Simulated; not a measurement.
**CaSe: optical spectrum from first principles**

Aim: the dielectric function of CaSe, and the optical constants that follow from it. The cell comes from an older database entry, whose edges can differ from later determinations, mostly by under a per cent.

Program: an electronic-structure code. Level of theory: DFT, PBE, plane-wave PAW, default files, scalar-relativistic, independent-particle optical response without local fields. Results are calculated unless marked as measured.

The database entry behind the starting cell differs from later determinations by our own check (0.1 to 0.3 % short, probably kX units), so it need not match the best structure at ambient conditions.

## 1. Set-up

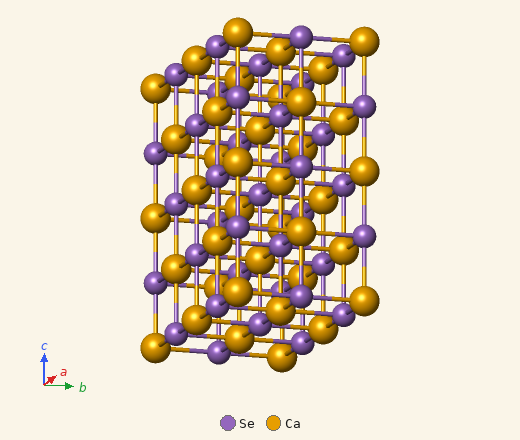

The cell as given, from a free direction (selenium purple, calcium orange). 2×1×2 cells are drawn. This picture shows the conventional cell, with its axes. Some periodic images of atoms are drawn too.

## 2. Ground state and bands

First the ground state: is it a metal or has it a gap?

This step: DFT, PBE, plane-wave PAW, default files, scalar-relativistic, ground state.

input.yaml

```yaml
crystal:
  lattice:
    - [0.0, 2.956, 2.956]
    - [2.956, 0.0, 2.956]
    - [2.956, 2.956, 0.0]
  atoms:
    - { symbol: Se, position: [0.5, 0.5, 0.5] }
    - { symbol: Ca, position: [0.0, 0.0, 0.0] }
kpoints:
  mp_grid: { grid: [7, 7, 7] }
  band_path:
    path:
      - [[0.0, 0.0, 0.0], [0.5, 0.0, 0.5], [0.5, 0.25, 0.75], [0.375, 0.375, 0.75], [0.0, 0.0, 0.0], [0.5, 0.5, 0.5], [0.625, 0.25, 0.625], [0.5, 0.25, 0.75], [0.5, 0.5, 0.5], [0.375, 0.375, 0.75]]
      - [[0.625, 0.25, 0.625], [0.5, 0.0, 0.5]]
    npoints: 6
scf:
  occupations: { method: fermi_dirac, width: 0.05 }
  n_extra_bands: 6
hamiltonian:
  xc: pbe
  pseudopotentials: { kind: paw }
output:
  forces: true
  stress: true
  populations: true
  write_bands: true
  write_density: true
  write_potential: true
  elf: true
  volumetric_format: npy
```

Launch:

```console
$ dft run input.yaml --threads 4 --pin off --max-ram 8192MiB --backend cpu --events-out ev --progress --plain --runs-dir out
```

Numbers of over 12 decimals in the logs are rounded to 6 here.

The program printed:

```text
scf.n_extra_bands = 6 over 13 filled bands (N_el = 26.0): the run solves 19 bands
Engine: dft, x86_64-unknown-linux-gnu
Pseudopotentials: kind: paw
Pseudopotential: Se, paw, valence charge 16, recommended cutoff 420 eV (normal), Se.paw
Pseudopotential: Ca, paw, valence charge 10, recommended cutoff 420 eV (normal), Ca.paw
Functional definition: PBE
  parameter kappa = 0.804
  parameter beta = 0.066725
  exchange = pbe_x(kappa = kappa, mu = beta*pi^2/3)
  correlation = pbe_c(beta = beta)
Crystal: 2 atoms, lattice volume = 51.659 Å³
Basis set: ecut = 420 eV, 965 PW (Γ), exchange–correlation on 60×60×60 points (8 copies of the dense FFT grid, shifted against one another)
Bands: 19, of which v1, the nominal top of the filled ones, is band 13 counted from 1 (12 counted from 0)
Symmetry: 48 space group operations
Space group: Fm-3m (ITA 225), of the structure as read, at distance tolerance 3.7e-5 Å
k-points: 20 of 343
Non-local potential: Se, projectors of the file, l = 0: 2, l = 1: 2, l = 2: 3, l = 3: 1
Non-local potential: Ca, projectors of the file, l = 0: 3, l = 1: 2, l = 2: 2
PAW form: soft (Blöchl's): semilocal exchange-correlation on the pseudo side does not see the compensation charge
PAW one-centre angular grid: Se, 590 points (default); XC on 64 Gauss nodes
PAW one-centre angular grid: Ca, 110 points (default); XC on 64 Gauss nodes
Initial density: superposition of atomic densities (neutral atoms: chi_scale 0, normalization atom), corrected by the library's trained network
Initial wavefunctions: pseudopotential atomic-orbital guess
Functional: x = pbe(κ = 0.804, μ = 0.219515), c = pbe(β = 0.066725)
SCF iter   1: F=—  HF=-7289.998498 eV  |F-HF|=—  |Δ(HF+E_count)|=         —  Δρ=5.15e-4  dr2=1.34e-4  ethr=1.77e-3  ⟨swp⟩=7.2  Hψ=2237  notcnv=0
preconditioner: auto → none  [insulator: Δε(μ)=2.081 eV  Ē_g=9.456 eV  σ=0.050 eV  W_gap=1.00  n_scr=14 (ndim 8)  ℏωp=14.6 eV  f_vac=0.000  D(μ)=0.00/eV (n_scr^D=0)  ε∞_Penn≈3.4]
SCF iter   2: F=—  HF=-7289.998496 eV  |F-HF|=—  |Δ(HF+E_count)|=   2.21e-6  Δρ=3.28e-4  dr2=1.03e-4  ethr=5.17e-7  ⟨swp⟩=2.0  Hψ=796  notcnv=0  defer=5
SCF iter   3: F=—  HF=-7289.998514 eV  |F-HF|=—  |Δ(HF+E_count)|=   1.83e-5  Δρ=2.39e-4  dr2=4.30e-5  ethr=3.96e-7  ⟨swp⟩=2.0  Hψ=614  notcnv=0  defer=6
SCF iter   4: F=—  HF=-7289.998498 eV  |F-HF|=—  |Δ(HF+E_count)|=   1.61e-5  Δρ=6.11e-5  dr2=1.86e-6  ethr=1.65e-7  ⟨swp⟩=2.3  Hψ=488  notcnv=0  defer=5
iter 5 did not close the SCF: its close was put off for the readings that it lacked (scf_convergence_deferred on its scf_iter line)
SCF iter   5: F=-7289.998498 eV  HF=-7289.998498 eV  |F-HF|=7.32e-8  |Δ(HF+E_count)|=   7.02e-7  Δρ=7.18e-6  dr2=3.36e-8  ethr=7.15e-9  ⟨swp⟩=2.3  Hψ=499  notcnv=0  defer=5
SCF iter   6: F=-7289.998498 eV  HF=-7289.998498 eV  |F-HF|=1.05e-8  |Δ(HF+E_count)|=   2.48e-8  Δρ=3.10e-6  dr2=1.02e-8  ethr=1.29e-10  ⟨swp⟩=8.0  Hψ=2414  notcnv=0
SCF 1 converged in 6 iterations: F = -7289.998498 eV  dr2 = 1.02e-8
  greatest PAW one-centre occupation: 1.000 electrons in one spin orbital (limit 2), on the Se atom at site 0 (counted from 0), in its partial waves of l = 2
NSCF: frozen V_eff on 62 k-points
SCF converged after 6 iterations
Free energy (F): -7289.998498 eV
Harris-Foulkes:  -7289.998498 eV  (|F-HF|=1.05e-8)
Internal energy: -7289.998498 eV  (E = F + TS)
E sigma→0 (E₀):  -7289.998498 eV
Fermi energy:    8.124668 eV
--- Per-component energies (eV) ---
  E_band       = -510.413816
  E_kinetic    = 398.739049
  E_local      = -3201.769869  (includes V_loc(G=0)·N_el)
  E_nonlocal   = -533.248703
  E_hartree    = 1471.014338
  E_xc         = -243.287654
  E_vxc        = -271.816287  (∫ρ·V_xc dr)
  E_paw        = -2769.010715  (= ΣΔE_a)
  E_vpaw       = 155.657267  (= ΣTr[D̂ρ^β])
  E_aug_tail   = -0.000591  (compensation charges beyond the density's cutoff)
  E_ewald      = -2412.434353
  E_smearing   = -0.000000  (= −TS)
  E_closure    = 0.000000  (closes the sum)
  Σ components = -7289.998498   (vs F -7289.998498, Δ=0.00e0)
--- Forces (eV/Å), atoms counted from 1 ---
  atom   1  Se     0.00000000    -0.00000000    -0.00000000
  atom   2  Ca    -0.00000000     0.00000000    -0.00000000
  max |Σ_I F_I| component: 1.96e-30 eV/Å
--- Stress (GPa, compression-positive) ---
        1.172437       0.000000       0.000000
       -0.000000       1.172437       0.000000
        0.000000       0.000000       1.172437
  P = ⅓ Tr σ = 1.1724 GPa (11.724 kbar)
--- Band table (eV; the first three rows and the last of 20) ---
  k-point 0: bands = [... 9 lower, -4.7070, 7.0960, 7.0960, 7.0960, 10.4518, 10.8074, 10.8074, 10.8074, ... 2 higher]
  k-point 1: bands = [... 9 lower, -4.5874, 6.1535, 6.7948, 6.7948, 10.7218, 11.0772, 11.0772, 11.6332, ... 2 higher]
  k-point 2: bands = [... 9 lower, -4.3012, 4.7802, 6.2744, 6.2744, 10.9047, 11.7224, 11.7224, 13.0986, ... 2 higher]
  k-point 19: bands = [... 9 lower, -4.0379, 4.9571, 5.0111, 5.6994, 11.0780, 11.9752, 12.5511, 12.9245, ... 2 higher]
--- Löwdin populations: 2 sites ---
  site symbol       q [e]
     0     Se     17.2942
     1     Ca      8.4294
  spilling = 0.010629 (of n_electrons = 26.000000)
```

It took 5 s on 4 threads of AMD EPYC 9R45 (Zen 5), shared host; peak memory 0.42 GiB.

This step gave:

| Property | Result |
| --- | --- |
| free energy | -7289.9985 eV |
| Fermi energy | 8.125 eV |
| gap by band count | 2.091 eV |
| electrons | 26 |
| symmetry operations | 48 |
| pressure | 1.172 GPa |
| gap on the k-mesh | 2.091 eV |
| volume | 51.66 Å³ |
| gap on the path | 2.029 eV |
| least direct gap on the path | 2.964 eV |

There is a gap, 2.03 eV on the path, so no carriers' term is needed. The cell is left with a pressure of 1.2 GPa, as it stands unrelaxed at this level.

The electronic bands at the labelled points (eV, zero at the Fermi level; v1 is the highest filled band, c1 the lowest empty one):

```csv
point,v3,v2,v1,c1,c2,c3,c4
Γ,-1.03,-1.03,-1.03,2.33,2.68,2.68,2.68
X,-3.55,-1.96,-1.96,1.00,4.02,4.04,5.00
W,-3.01,-3.01,-2.70,3.38,3.38,4.23,4.71
K,-3.29,-3.08,-2.14,2.25,4.66,4.69,4.70
Γ,-1.03,-1.03,-1.03,2.33,2.68,2.68,2.68
L,-4.31,-2.22,-2.22,3.50,4.46,4.48,4.48
U,-3.29,-3.08,-2.14,2.25,4.66,4.69,4.70
W,-3.01,-3.01,-2.70,3.38,3.38,4.23,4.71
L,-4.31,-2.22,-2.22,3.50,4.46,4.48,4.48
K,-3.29,-3.08,-2.14,2.25,4.66,4.69,4.70
jump to U,-3.29,-3.08,-2.14,2.25,4.66,4.69,4.70
X,-3.55,-1.96,-1.96,1.00,4.02,4.04,5.00
```

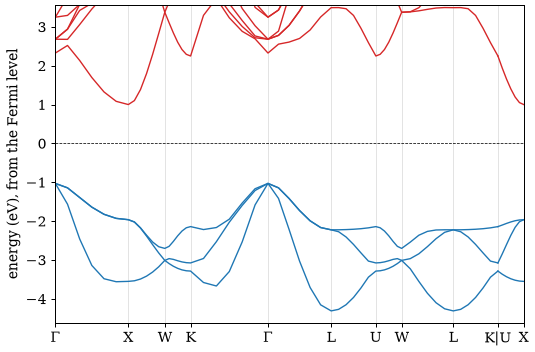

Electronic bands along the path; lines of filled and empty bands in two colours.

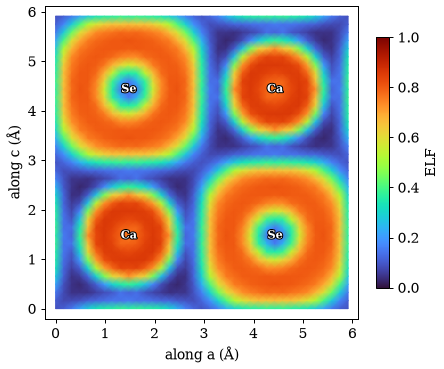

ELF in the ac plane of the conventional cell at fractional y = 0.000, with atoms of Se and Ca within 0.2 Å of it. It is the smooth field of the valence electrons, not physical close to the nuclei. The map starts off the cell's origin, so that atoms lie inside it.

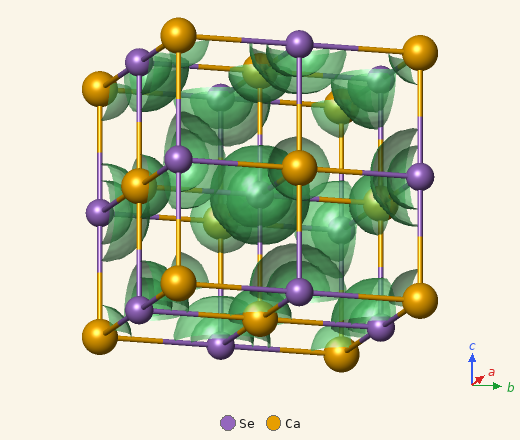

Surface of ELF = 0.78.

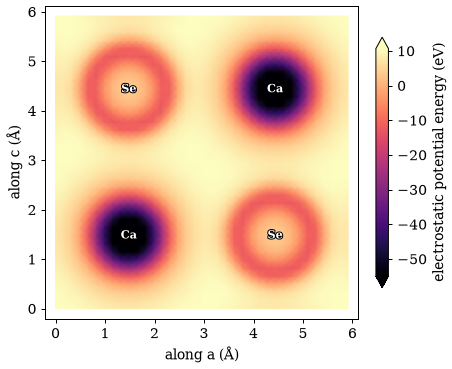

Electrostatic potential energy in the ac plane of the conventional cell at fractional y = 0.000, with atoms of Se and Ca within 0.2 Å of it. With pseudopotentials it is smooth inside the atoms' cores, unlike the true potential. The map starts off the cell's origin, so that atoms lie inside it.

## 3. Spectrum

The spectrum is a sum over vertical transitions between filled and empty bands at the fixed density, so many empty bands are needed.

This step: DFT, PBE, plane-wave PAW, default files, scalar-relativistic, independent-particle optical response without local fields.

input.yaml, the sections that differ from step 2:

```yaml
kpoints:
  mp_grid: { grid: [7, 7, 7] }
scf:
  occupations: { method: fixed }
output:
  optics:
    e_range: [0, 20]
    de: 0.05
    sigma: 0.15
    nscf_kmesh: { grid: [8, 8, 8] }
    bands: { spectra_wanted_up_to: 20 }
# crystal, hamiltonian: as in step 2
```

The program printed:

```text
[...]
Crystal: 2 atoms, lattice volume = 51.659 Å³
Basis set: ecut = 420 eV, 965 PW (Γ)
Bands: 17, of which v1, the nominal top of the filled ones, is band 13 counted from 1 (12 counted from 0)
Symmetry: 48 space group operations
[...]
k-points: 20 of 343
[...]
SCF iter   1: F=—  HF=-7289.998643 eV  |F-HF|=—  |Δ(HF+E_count)|=         —  Δρ=5.05e-4  dr2=1.23e-4  ethr=1.77e-3  ⟨swp⟩=4.1  Hψ=1627  notcnv=0  defer=12
[...]
SCF iter   9: F=-7289.998495 eV  HF=-7289.998495 eV  |F-HF|=2.73e-12  |Δ(HF+E_count)|=  3.64e-12  Δρ=2.87e-8  dr2=9.12e-13  ethr=1.00e-12  ⟨swp⟩=3.9  Hψ=1143  notcnv=0
SCF 1 converged in 9 iterations: F = -7289.998495 eV  dr2 = 9.12e-13
[...]
NSCF: frozen V_eff on 29 k-points
output.optics: what the bands over the 40 summed would add to eps1, eps2 and the energy-loss function is held between a lower and an upper bound (5 Lanczos steps). eps1, eps2 and their loss function (loss_summed_bands) are given on every row as the summed bands alone make them. Along an axis, on a row where the two bounds hold the loss function to about 1 % of the greater of itself and 0.5 % of |1/eps|, its cell (loss_completed) is given, with the completed eps1 and eps2 that it is formed of (a cell that is left empty reads nan in the table and null in the record). The two bounds hold it so along every axis on all 401 rows up to 20.000 eV. [rest of the remark cut]
SCF converged after 9 iterations
Free energy (F): -7289.998495 eV
[...]
Internal energy: -7289.998495 eV  (E = F + TS)
E sigma→0 (E₀):  -7289.998495 eV
Fermi energy:    7.096024 eV
[...]
--- Band table (eV; the first three rows and the last of 20) ---
  k-point 0: bands = [... 9 lower, -4.7069, 7.0960, 7.0960, 7.0960, 10.4518, 10.8074, 10.8074, 10.8074]
  k-point 1: bands = [... 9 lower, -4.5873, 6.1536, 6.7949, 6.7949, 10.7218, 11.0771, 11.0771, 11.6332]
  k-point 2: bands = [... 9 lower, -4.3012, 4.7803, 6.2744, 6.2744, 10.9047, 11.7223, 11.7223, 13.0985]
  k-point 19: bands = [... 9 lower, -4.0378, 4.9571, 5.0111, 5.6994, 11.0780, 11.9751, 12.5511, 12.9244]
```

It took 2.4 s on 4 threads; peak memory 0.73 GiB; 8.4 s of CPU time.

Numbers from this step:

```
electronic dielectric constant ε∞, mean over x, y and z (by symmetry where fewer were run)                                                          : 6.143
absorption onset, first axis (α over 10⁴ cm⁻¹, or the direct gap if that lies higher)                                                               : 2.964 eV
main peak of Im epsilon, first axis                                                                                                                 : 5.658 eV
centre of weight of the strongest loss peak in the window                                                                                           : 15.46 eV
photocurrent from vertical transitions in a film 500 nm thick on a perfect mirror (two passes), AM1.5G, no front reflection, all carriers collected : 2.063 mA/cm²
least direct gap on the mesh                                                                                                                        : 2.964 eV
bands summed                                                                                                                                        : 40
spectra valid up to                                                                                                                                 : 27.42 eV
program's estimate of the k-sum error in Im epsilon                                                                                                 : 0.13 %
electrons in the f-sum                                                                                                                              : 13.54
```

Im ε, any direction against photon energy; read off at these points:

```csv
photon energy (eV),"Im ε, any direction"
2.0,0
3.0,1.21
4.0,7.28
5.0,8.09
5.6,9.13
6.0,8.15
7.0,7.45
8.0,3.29
9.0,1.49
10.0,1.69
11.0,2.10
11.4,2.49
12.0,1.04
13.0,0.740
14.0,0.742
15.0,0.492
16.0,0.370
17.0,0.536
18.0,0.300
19.0,0.156
20.0,0.113
```

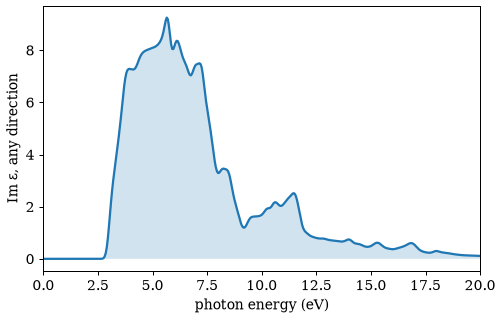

Im ε, any direction, plotted against photon energy.

The Re ε, any direction by photon energy:

```csv
photon energy (eV),"Re ε, any direction"
0,6.14
2,7.15
4,7.94
6,1.88
8,-2.12
10,-0.0700
12,-1.09
14,-0.0713
16,0.291
18,0.446
20,0.748
```

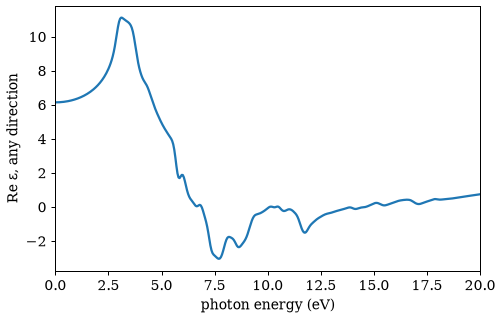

Re ε, any direction, plotted against photon energy.

Table of refractive index n and extinction k by photon energy:

```csv
photon energy (eV),n,k
0,2.48,0
2,2.67,0
4,3.06,1.19
6,2.26,1.80
8,0.947,1.74
10,0.900,0.938
12,0.456,1.14
14,0.581,0.639
16,0.617,0.300
18,0.701,0.214
20,0.868,0.0651
```

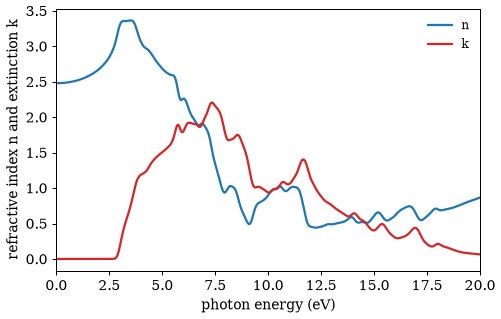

Refractive index n and extinction k, plotted against photon energy.

The reflectivity at normal incidence, any direction has structure finer than the step of the table below, so its rows give means over 1 eV, whole bins alone (the curve runs from 0 to 20 eV). Peaks (eV: height): 7.8: 49.4, 8.9: 52.0, 11.9: 48.4, 17.1: 13.0.

Reflectivity at normal incidence, any direction against photon energy; means over each step:

```csv
photon energy (eV),"reflectivity at normal incidence, any direction (%)"
1,18.7
2,20.9
3,27.8
4,31.8
5,32.4
6,35.9
7,40.0
8,45.0
9,43.8
10,21.4
11,23.9
12,42.6
13,29.7
14,21.0
15,14.5
16,9.64
17,9.46
18,4.79
19,2.37
```

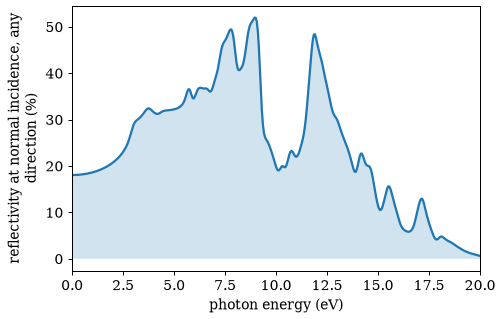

Reflectivity at normal incidence, any direction, plotted against photon energy.

The loss function −Im 1/ε at q → 0, any direction has structure finer than the step of the table below, so its rows give means over 2 eV, whole bins alone (the curve runs from 0 to 20 eV). Peaks (eV: height): 9.3: 0.623, 14.8: 2.09, 15.7: 2.10, 17.2: 2.16.

The loss function −Im 1/ε at q → 0, any direction by energy loss; means over each step:

```csv
energy loss (eV),"loss function −Im 1/ε at q → 0, any direction"
2,4.8e-4
4,0.0566
6,0.116
8,0.187
10,0.525
12,0.600
14,1.56
16,1.54
18,1.15
```

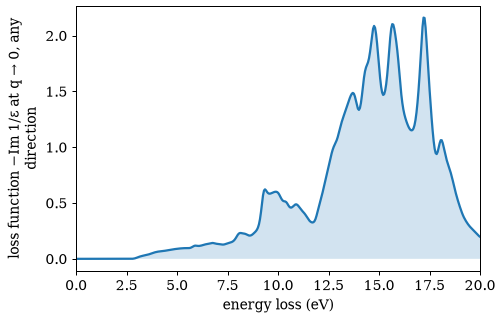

Loss function −Im 1/ε at q → 0, any direction against energy loss.

From ε follow the optical constants at some laser and lamp lines:

```csv
wavelength (nm),n,k,R (%),1/α
1550,2.50,0.000,18.4,over 1 mm
800,2.58,0.000,19.5,over 1 mm
633,2.66,0.000,20.6,over 1 mm
532,2.78,0.000,22.1,over 1 mm
365,3.36,0.640,30.8,45 nm
308,3.04,1.194,31.5,21 nm
248,2.68,1.506,32.2,13 nm
```

Rows near the edge hang on the gap, which this functional as a rule makes too small, and phonon-assisted absorption is left out.

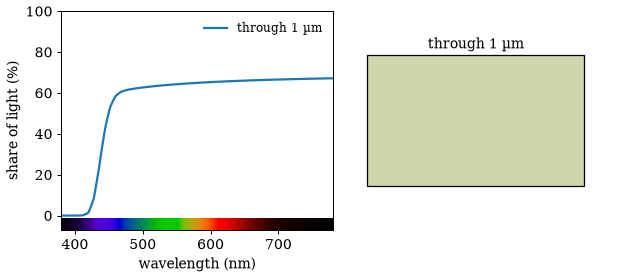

Light through 1 µm across the visible range, with the colour that it makes of daylight (sRGB).

Through 1 µm of it, D65 light comes out yellow-green (x = 0.338, y = 0.375; 64 % transmitted). A larger true gap would move the edge to shorter wavelengths and change the colour.

The f-sum over the summed bands holds 13.5 of the cell's 26 electrons outside the frozen cores, 20 of which lie in bands more than 12 eV below the Fermi level, whose transitions come at higher energies. Up to 20 eV the strength has a mean oscillator energy of 6.5 eV, close to the main peak.

[end of part 1 of 2]

[Logs are printed without paths, hosts, clocks, repeated set-up lines and the standing remarks that a program may print on its own settings, such as how far it seeks lower states.]

[Hosts, paths, dates, database ids (printed as entryN), source tags and the programs' standing remarks are cut or masked in the printed files.]
